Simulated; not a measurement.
**Si$_{18}$O$_{35}$F (charge +1): geometry relaxation (part 1 of 4)**

- system: Si$_{18}$O$_{35}$F (defect cell, 54 atoms in the cell, total charge +1)
- method: DFT, PBE, plane-wave PAW, default files, scalar-relativistic, frozen cores, no spin polarisation

The structure derives from an entry of the Crystallography Open Database. It belongs to a series of runs on one base structure; here: F on a O site, charge +1, ions relaxed. Figures and captions count atoms from 1; the log counts them from 0 in places.

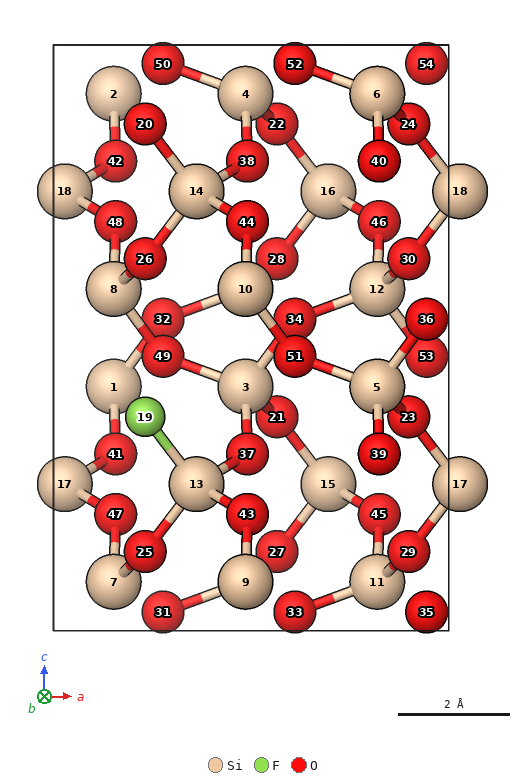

The input geometry (ball-and-stick view of the cell of the calculation, along the b axis; atoms are numbered from 1 in the order of the input).

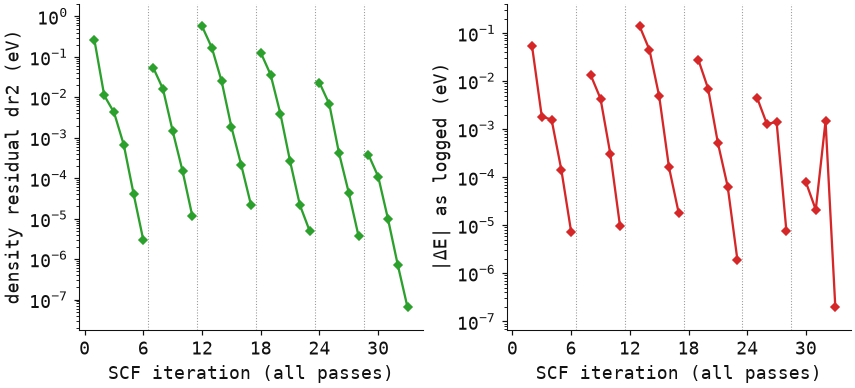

Convergence of the self-consistent field: density residual dr2 and size of the energy change against the SCF iteration. The dotted lines part the SCF passes of the relaxation: geometry steps, rejected trials and re-solves on a re-selected basis. The 6 passes take 5 to 6 iterations each, 33 in all.

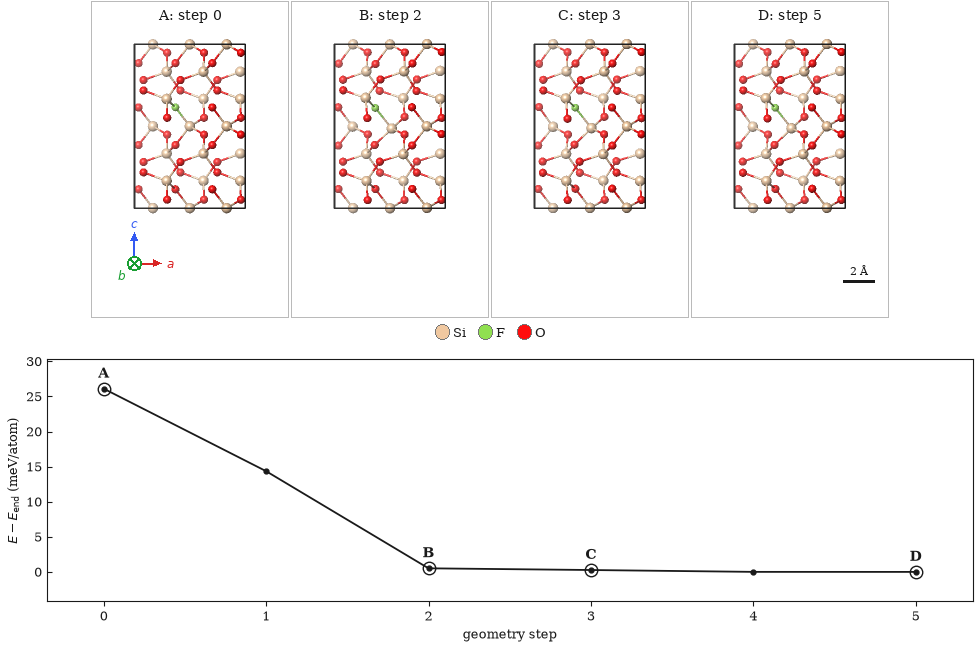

Frames of the relaxation (ball-and-stick view of the cell of the calculation (origin shifted), along the b axis) above the curves, on which the letters mark them (the first geometry is step 0 here and step 1 in the log).

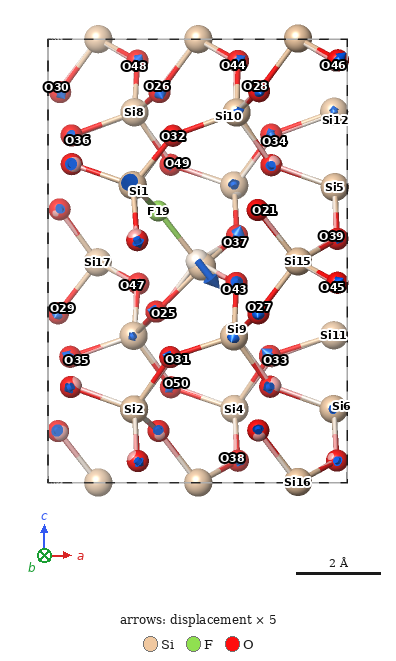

Start (faint) and end (solid) with the displacements as blue arrows, magnified 5 times (ball-and-stick view of the cell of the calculation (origin shifted), along the b axis). The atom that moves furthest is Si13 (0.18 Å). By element the largest moves are Si 0.18 Å, O 0.07 Å, F 0.03 Å. The cell doesn't change. Distances before and after: Si13–F19 1.613 → 1.785 Å, Si1–F19 1.603 → 1.737 Å, Si12–O53 1.613 → 1.652 Å, Si17–O41 1.603 → 1.641 Å. Among the angles that change: F19–Si13–O25 109.5° → 100.6°, O25–Si13–O37 111.2° → 119.6°, F19–Si1–O41 107.6° → 99.7°. The energy falls by 26.1 meV per atom in 5 geometry steps. The largest force component goes from 4.8 to 0.0073 eV/Å. (Atoms are counted from 1 in the order of the input.)

The input that produced these results follows, with the program's output.

### Input
```yaml
crystal:
  lattice:
    - [7.1625, 4.1352713031, 0.0]
    - [-7.1625, 4.1352713031, 0.0]
    - [0.0, 0.0, 10.6092]
  atoms:
    - { symbol: Si, position: [0.1523333333, 0.8476666667, 0.4166666666] }
    - { symbol: Si, position: [0.1523333333, 0.8476666667, 0.9166666666] }
    - { symbol: Si, position: [0.4856666667, 0.5143333333, 0.4166666666] }
    - { symbol: Si, position: [0.4856666667, 0.5143333333, 0.9166666666] }
    - { symbol: Si, position: [0.819, 0.181, 0.4166666666] }
    - { symbol: Si, position: [0.819, 0.181, 0.9166666666] }
    - { symbol: Si, position: [0.1523333333, 0.3046666667, 0.0833333334] }
    - { symbol: Si, position: [0.1523333333, 0.3046666667, 0.5833333334] }
    - { symbol: Si, position: [0.4856666667, 0.9713333333, 0.0833333334] }
    - { symbol: Si, position: [0.4856666667, 0.9713333333, 0.5833333334] }
    - { symbol: Si, position: [0.819, 0.638, 0.0833333334] }
    - { symbol: Si, position: [0.819, 0.638, 0.5833333334] }
    - { symbol: Si, position: [0.362, 0.181, 0.25] }
    - { symbol: Si, position: [0.362, 0.181, 0.75] }
    - { symbol: Si, position: [0.6953333333, 0.8476666667, 0.25] }
    - { symbol: Si, position: [0.6953333333, 0.8476666667, 0.75] }
    - { symbol: Si, position: [0.0286666667, 0.5143333333, 0.25] }
    - { symbol: Si, position: [0.0286666667, 0.5143333333, 0.75] }
    - { symbol: F, position: [0.2320333333, 0.0560666667, 0.36501675] }
    - { symbol: O, position: [0.2320333333, 0.0560666667, 0.86501675] }
    - { symbol: O, position: [0.5653666667, 0.7227333333, 0.36501675] }
    - { symbol: O, position: [0.5653666667, 0.7227333333, 0.86501675] }
    - { symbol: O, position: [0.8987, 0.3894, 0.36501675] }
    - { symbol: O, position: [0.8987, 0.3894, 0.86501675] }
    - { symbol: O, position: [0.2320333333, 0.1759666667, 0.13498325] }
    - { symbol: O, position: [0.2320333333, 0.1759666667, 0.63498325] }
    - { symbol: O, position: [0.5653666667, 0.8426333333, 0.13498325] }
    - { symbol: O, position: [0.5653666667, 0.8426333333, 0.63498325] }
    - { symbol: O, position: [0.8987, 0.5093, 0.13498325] }
    - { symbol: O, position: [0.8987, 0.5093, 0.63498325] }
    - { symbol: O, position: [0.2772666667, 0.8426333333, 0.0316834166] }
    - { symbol: O, position: [0.2772666667, 0.8426333333, 0.5316834166] }
    - { symbol: O, position: [0.6106, 0.5093, 0.0316834166] }
    - { symbol: O, position: [0.6106, 0.5093, 0.5316834166] }
    - { symbol: O, position: [0.9439333333, 0.1759666667, 0.0316834166] }
    - { symbol: O, position: [0.9439333333, 0.1759666667, 0.5316834166] }
    - { symbol: O, position: [0.4907, 0.3894, 0.3016499166] }
    - { symbol: O, position: [0.4907, 0.3894, 0.8016499166] }
    - { symbol: O, position: [0.8240333333, 0.0560666667, 0.3016499166] }
    - { symbol: O, position: [0.8240333333, 0.0560666667, 0.8016499166] }
    - { symbol: O, position: [0.1573666667, 0.7227333333, 0.3016499166] }
    - { symbol: O, position: [0.1573666667, 0.7227333333, 0.8016499166] }
    - { symbol: O, position: [0.4907, 0.1013, 0.1983500834] }
    - { symbol: O, position: [0.4907, 0.1013, 0.6983500834] }
    - { symbol: O, position: [0.8240333333, 0.7679666667, 0.1983500834] }
    - { symbol: O, position: [0.8240333333, 0.7679666667, 0.6983500834] }
    - { symbol: O, position: [0.1573666667, 0.4346333333, 0.1983500834] }
    - { symbol: O, position: [0.1573666667, 0.4346333333, 0.6983500834] }
    - { symbol: O, position: [0.2772666667, 0.4346333333, 0.4683165834] }
    - { symbol: O, position: [0.2772666667, 0.4346333333, 0.9683165834] }
    - { symbol: O, position: [0.6106, 0.1013, 0.4683165834] }
    - { symbol: O, position: [0.6106, 0.1013, 0.9683165834] }
    - { symbol: O, position: [0.9439333333, 0.7679666667, 0.4683165834] }
    - { symbol: O, position: [0.9439333333, 0.7679666667, 0.9683165834] }
total_charge: 1
kpoints:
  mp_grid: { grid: [3, 3, 2] }
scf:
  occupations: { method: fermi_dirac, width: 0.01 }
hamiltonian:
  xc: pbe
  pseudopotentials: { kind: paw, frozen_core: stored }
output:
  forces: true
  stress: true
  populations: true
  efg: { quadrupole_moments_barn: { O: -0.02558 } }
relax:
  f_tol: 0.02
  max_steps: 50
```

Run as:
```bash
dft run input.yaml --threads 4 --pin off --max-ram 8192MiB --backend cpu --events-out ev --progress --plain --runs-dir out
```

### What the program printed
```
Warning: output.stress: scf.convergence.dr2_threshold = 1e-7 eV (the SCF's general default) is looser than the 5.4e-9 eV advised for a printed stress (1e-10 eV for each atom of the cell: 54). What an SCF threshold leaves in a stress goes as its square root, and in the free energy as the threshold itself, and one threshold admits the most on a small cell: of the crystals measured, under no hybrid functional and no lock of the moments, on runs that ended without the residual-converged pass, on stresses that held no estimate of that error, the worst erred by over 100 MPa in a component at 1e-7 eV an atom and by under 5 at 1e-10. Every solve of this run answers to scf.convergence.dr2_threshold, and the tensor of one is reported: a single SCF on the reported geometry and on this run's grids (its basis.xc_grid and basis.ecutrho_ratio typed), with scf.convergence.dr2_threshold at 5.4e-9 eV or tighter, prints it and tightens no other solve. Else set scf.convergence.dr2_threshold to 5.4e-9 eV or tighter. The threshold is an SCF's pass mark: one that does not reach it within its budget of iterations ends unconverged, or closes short of it on a stop that the run arms, and scf.convergence.dr2_threshold's page says what that costs each kind of run
Engine: dft, x86_64-unknown-linux-gnu
Pseudopotentials: kind: paw
Pseudopotential: Si, paw, valence charge 4, recommended cutoff 420 eV (normal), Si.paw
Pseudopotential: F, paw, valence charge 7, recommended cutoff 420 eV (normal), F.paw
Pseudopotential: O, paw, valence charge 6, recommended cutoff 420 eV (normal), O.paw
Functional definition: PBE
  parameter kappa = 0.804
  parameter beta = 0.06672455060314922
  exchange = pbe_x(kappa = kappa, mu = beta*pi^2/3)
  correlation = pbe_c(beta = beta)
Crystal: 54 atoms, lattice volume = 628.465 Å³
Basis set: ecut = 420 eV, 12245 PW (Γ), exchange–correlation on 120×120×144 points (8 copies of the dense FFT grid, shifted against one another)
Bands: 198, of which v1, the nominal top of the filled ones, is band 144 counted from 1 (143 counted from 0)
Symmetry: 1 space group operations
Space group: P1 (ITA 1), of the structure as read, at distance tolerance 8.6e-5 Å
k-points: 10 of 18 (time reversal used)
Non-local potential: Si, projectors of the file, l = 0: 2, l = 1: 2, l = 2: 2
Non-local potential: F, projectors of the file, l = 0: 2, l = 1: 2, l = 2: 1
Non-local potential: O, projectors of the file, l = 0: 2, l = 1: 2, l = 2: 1
PAW form: soft (Blöchl's): semilocal exchange-correlation on the pseudo side does not see the compensation charge
PAW one-centre angular grid: Si, 110 points (default); XC on 64 Gauss nodes
PAW one-centre angular grid: F, 110 points (default); XC on 64 Gauss nodes
PAW one-centre angular grid: O, 110 points (default); XC on 64 Gauss nodes
Initial density: superposition of atomic densities (neutral atoms scaled as one to the charged cell's electrons: chi_scale 0, normalization atom), corrected by the library's trained network
Initial wavefunctions: pseudopotential atomic-orbital guess
Functional: x = pbe(κ = 0.804, μ = 0.2195149727645171), c = pbe(β = 0.06672455060314922)
SCF iter   1: F=—  HF=-32176.182547 eV  |F-HF|=—  |Δ(HF+E_count)|=         —  Δρ=7.24e-3  dr2=2.58e-1  ethr=1.77e-3  ⟨swp⟩=6.0  Hψ=8851  notcnv=0  defer=207
preconditioner: auto → Resta (q_TF=auto, 2.396 Å⁻¹)  ε∞=3.1  [insulator: Δε(μ)=5.424 eV  Ē_g=17.164 eV  σ=0.010 eV  W_gap=1.00  n_scr=158 (ndim 8)  ℏωp=25.0 eV  f_vac=0.071  D(μ)=0.00/eV (n_scr^D=0)  ε∞_Penn≈3.1]
SCF iter   2: F=—  HF=-32176.128610 eV  |F-HF|=—  |Δ(HF+E_count)|=   5.39e-2  Δρ=1.36e-3  dr2=1.11e-2  ethr=8.97e-5  ⟨swp⟩=2.1  Hψ=3779  notcnv=0  defer=482
SCF iter   3: F=—  HF=-32176.130434 eV  |F-HF|=—  |Δ(HF+E_count)|=   1.82e-3  Δρ=6.86e-4  dr2=4.24e-3  ethr=3.85e-6  ⟨swp⟩=3.2  Hψ=2638  notcnv=0  defer=482
SCF iter   4: F=—  HF=-32176.132019 eV  |F-HF|=—  |Δ(HF+E_count)|=   1.58e-3  Δρ=2.67e-4  dr2=6.66e-4  ethr=1.47e-6  ⟨swp⟩=2.7  Hψ=2773  notcnv=0  defer=482
SCF iter   5: F=—  HF=-32176.132161 eV  |F-HF|=—  |Δ(HF+E_count)|=   1.41e-4  Δρ=7.45e-5  dr2=4.11e-5  ethr=2.31e-7  ⟨swp⟩=2.0  Hψ=2921  notcnv=0  defer=482
SCF iter   6: F=-32176.132168 eV  HF=-32176.132168 eV  |F-HF|=1.91e-7  |Δ(HF+E_count)|=   7.28e-6  Δρ=2.32e-5  dr2=2.91e-6  ethr=3.47e-9  ⟨swp⟩=4.0  Hψ=5978  notcnv=0
SCF 1 converged in 6 iterations: F = -32176.132168 eV  dr2 = 2.91e-6
  greatest PAW one-centre occupation: 0.933 electrons in one spin orbital (limit 2), on the F atom at site 18 (counted from 0), in its partial waves of l = 0
relax step   1: F+E_penalty+E_count = -32176.13216770 eV  Δ(F+E_penalty+E_count) = +0.000e0 eV  max|allowed force component| = 4.829e0 eV/Å  Δτ_max = 0.0000 Å  (6 SCF iters, dr2 threshold 1.00e-5 eV, accepted)
Initial density: handed on by an earlier stage of this run
Initial wavefunctions: those handed on with the density
iter 1 solved again at ethr=1.91e-5 eV; its pass at ethr=3.10e-3 eV (dr2=5.50e-2 eV) is discarded
SCF iter   1: F=—  HF=-32176.784730 eV  |F-HF|=—  |Δ(HF+E_count)|=         —  Δρ=3.07e-3  dr2=5.46e-2  ethr=1.91e-5  ⟨swp⟩=2.3  Hψ=7316  notcnv=0  defer=484
preconditioner: auto → Resta (q_TF=auto, 2.396 Å⁻¹)  ε∞=3.2  [insulator: Δε(μ)=5.338 eV  Ē_g=17.068 eV  σ=0.010 eV  W_gap=1.00  n_scr=158 (ndim 8)  ℏωp=25.0 eV  f_vac=0.075  D(μ)=0.00/eV (n_scr^D=0)  ε∞_Penn≈3.2]
SCF iter   2: F=—  HF=-32176.771388 eV  |F-HF|=—  |Δ(HF+E_count)|=   1.33e-2  Δρ=1.61e-3  dr2=1.62e-2  ethr=1.89e-5  ⟨swp⟩=4.0  Hψ=2669  notcnv=0  defer=484
SCF iter   3: F=—  HF=-32176.767072 eV  |F-HF|=—  |Δ(HF+E_count)|=   4.32e-3  Δρ=5.07e-4  dr2=1.45e-3  ethr=5.61e-6  ⟨swp⟩=3.0  Hψ=3384  notcnv=0  defer=484
SCF iter   4: F=—  HF=-32176.766764 eV  |F-HF|=—  |Δ(HF+E_count)|=   3.08e-4  Δρ=1.63e-4  dr2=1.53e-4  ethr=5.03e-7  ⟨swp⟩=2.0  Hψ=3134  notcnv=0  defer=484
SCF iter   5: F=-32176.766774 eV  HF=-32176.766774 eV  |F-HF|=1.38e-7  |Δ(HF+E_count)|=   9.44e-6  Δρ=4.64e-5  dr2=1.17e-5  ethr=3.47e-8  ⟨swp⟩=2.5  Hψ=6031  notcnv=0
SCF 2 converged in 5 iterations: F = -32176.766774 eV  dr2 = 1.17e-5
[... from here on the iterations of each SCF are left out, up to the last one ...]
relax step   2: F+E_penalty+E_count = -32176.76677394 eV  Δ(F+E_penalty+E_count) = -6.346e-1 eV  max|allowed force component| = 3.229e0 eV/Å  Δτ_max = 0.0450 Å  (5 SCF iters, dr2 threshold 1.00e-4 eV, accepted)
preconditioner: auto → Resta (q_TF=auto, 2.396 Å⁻¹)  ε∞=3.2  [insulator: Δε(μ)=5.546 eV  Ē_g=17.035 eV  σ=0.010 eV  W_gap=1.00  n_scr=158 (ndim 8)  ℏωp=25.1 eV  f_vac=0.068  D(μ)=0.00/eV (n_scr^D=0)  ε∞_Penn≈3.2]
SCF 3 converged in 6 iterations: F = -32177.513965 eV  dr2 = 2.19e-5
relax step   3: F+E_penalty+E_count = -32177.51396524 eV  Δ(F+E_penalty+E_count) = -7.472e-1 eV  max|allowed force component| = 5.740e-1 eV/Å  Δτ_max = 0.1568 Å  (6 SCF iters, dr2 threshold 1.00e-4 eV, accepted)
preconditioner: auto → Resta (q_TF=auto, 2.396 Å⁻¹)  ε∞=3.2  [insulator: Δε(μ)=5.749 eV  Ē_g=17.067 eV  σ=0.010 eV  W_gap=1.00  n_scr=158 (ndim 8)  ℏωp=25.1 eV  f_vac=0.068  D(μ)=0.00/eV (n_scr^D=0)  ε∞_Penn≈3.2]
SCF 4 converged in 6 iterations: F = -32177.527056 eV  dr2 = 4.95e-6
relax step   4: F+E_penalty+E_count = -32177.52705636 eV  Δ(F+E_penalty+E_count) = -1.309e-2 eV  max|allowed force component| = 2.807e-1 eV/Å  Δτ_max = 0.0656 Å  (6 SCF iters, dr2 threshold 2.06e-5 eV, accepted)
preconditioner: auto → Resta (q_TF=auto, 2.396 Å⁻¹)  ε∞=3.2  [insulator: Δε(μ)=5.744 eV  Ē_g=17.062 eV  σ=0.010 eV  W_gap=1.00  n_scr=158 (ndim 8)  ℏωp=25.1 eV  f_vac=0.068  D(μ)=0.00/eV (n_scr^D=0)  ε∞_Penn≈3.2]
SCF 5 converged in 5 iterations: F = -32177.541336 eV  dr2 = 3.65e-6
relax step   5: F+E_penalty+E_count = -32177.54133579 eV  Δ(F+E_penalty+E_count) = -1.428e-2 eV  max|allowed force component| = 3.150e-2 eV/Å  Δτ_max = 0.0256 Å  (5 SCF iters, dr2 threshold 4.92e-6 eV, accepted)
SCF iter   1: F=—  HF=-32177.540239 eV  |F-HF|=—  |Δ(HF+E_count)|=         —  Δρ=3.14e-4  dr2=3.83e-4  ethr=1.39e-6  ⟨swp⟩=3.0  Hψ=3900  notcnv=0  defer=486
preconditioner: auto → Resta (q_TF=auto, 2.396 Å⁻¹)  ε∞=3.2  [insulator: Δε(μ)=5.748 eV  Ē_g=17.062 eV  σ=0.010 eV  W_gap=1.00  n_scr=158 (ndim 8)  ℏωp=25.1 eV  f_vac=0.068  D(μ)=0.00/eV (n_scr^D=0)  ε∞_Penn≈3.2]
SCF iter   2: F=—  HF=-32177.540161 eV  |F-HF|=—  |Δ(HF+E_count)|=   7.80e-5  Δρ=1.67e-4  dr2=1.10e-4  ethr=1.33e-7  ⟨swp⟩=1.0  Hψ=2280  notcnv=0  defer=486
SCF iter   3: F=—  HF=-32177.540140 eV  |F-HF|=—  |Δ(HF+E_count)|=   2.10e-5  Δρ=4.78e-5  dr2=9.90e-6  ethr=3.81e-8  ⟨swp⟩=2.1  Hψ=2575  notcnv=0  defer=486
SCF iter   4: F=—  HF=-32177.541611 eV  |F-HF|=—  |Δ(HF+E_count)|=   1.47e-3  Δρ=1.32e-5  dr2=7.23e-7  ethr=3.44e-9  ⟨swp⟩=2.0  Hψ=2934  notcnv=0  defer=486
SCF iter   5: F=-32177.541611 eV  HF=-32177.541611 eV  |F-HF|=1.22e-8  |Δ(HF+E_count)|=   1.95e-7  Δρ=3.54e-6  dr2=6.41e-8  ethr=3.47e-11  ⟨swp⟩=4.0  Hψ=5980  notcnv=0
SCF 6 converged in 5 iterations: F = -32177.541611 eV  dr2 = 6.41e-8
relax step   6: F+E_penalty+E_count = -32177.54161142 eV  Δ(F+E_penalty+E_count) = -2.756e-4 eV  max|allowed force component| = 7.339e-3 eV/Å  Δτ_max = 0.0035 Å  (5 SCF iters, accepted)
NSCF: frozen V_eff on 10 k-points
the band table was solved once a step of the walk had ended and its energy, with any forces and stress, was formed, with the checks that follow a solve (10593 applications of the Hamiltonian). They found nothing against the state; the energy, forces and stress were not computed again (output.eigenvalues in the input reference)
SCF converged after 5 iterations
Free energy (F): -32177.541611 eV
Harris-Foulkes:  -32177.541611 eV  (|F-HF|=1.22e-8)
Internal energy: -32177.541611 eV  (E = F + TS)
E sigma→0 (E₀):  -32177.541611 eV
Fermi energy:    6.279393 eV
--- Per-component energies (eV) ---
  E_band       = -1014.946793
  E_kinetic    = 7268.391489
  E_local      = -16556.180532  (includes V_loc(G=0)·N_el)
  E_nonlocal   = 2187.351946
  E_hartree    = 5881.041450
  E_xc         = -3679.447516
  E_vxc        = -4271.896323  (∫ρ·V_xc dr)
  E_paw        = -15000.938527  (= ΣΔE_a)
  E_vpaw       = -1404.785620  (= ΣTr[D̂ρ^β])
  E_aug_tail   = 0.092648  (compensation charges beyond the density's cutoff)
  E_ewald      = -12277.852568
  E_smearing   = -0.000000  (= −TS)
  E_closure    = -0.000000  (closes the sum)
  E_deformation_potential = 12.867282  (in the stress; not in F)
  Σ components = -32177.541611   (vs F -32177.541611, Δ=0.00e0)
```

Run time: the run behind this (54 atoms in its input) took 94 s on 4 threads of Intel Xeon 6975P-C (Granite Rapids), with a peak memory of 3.3 GiB. The host was shared with other jobs. The program was a development build.
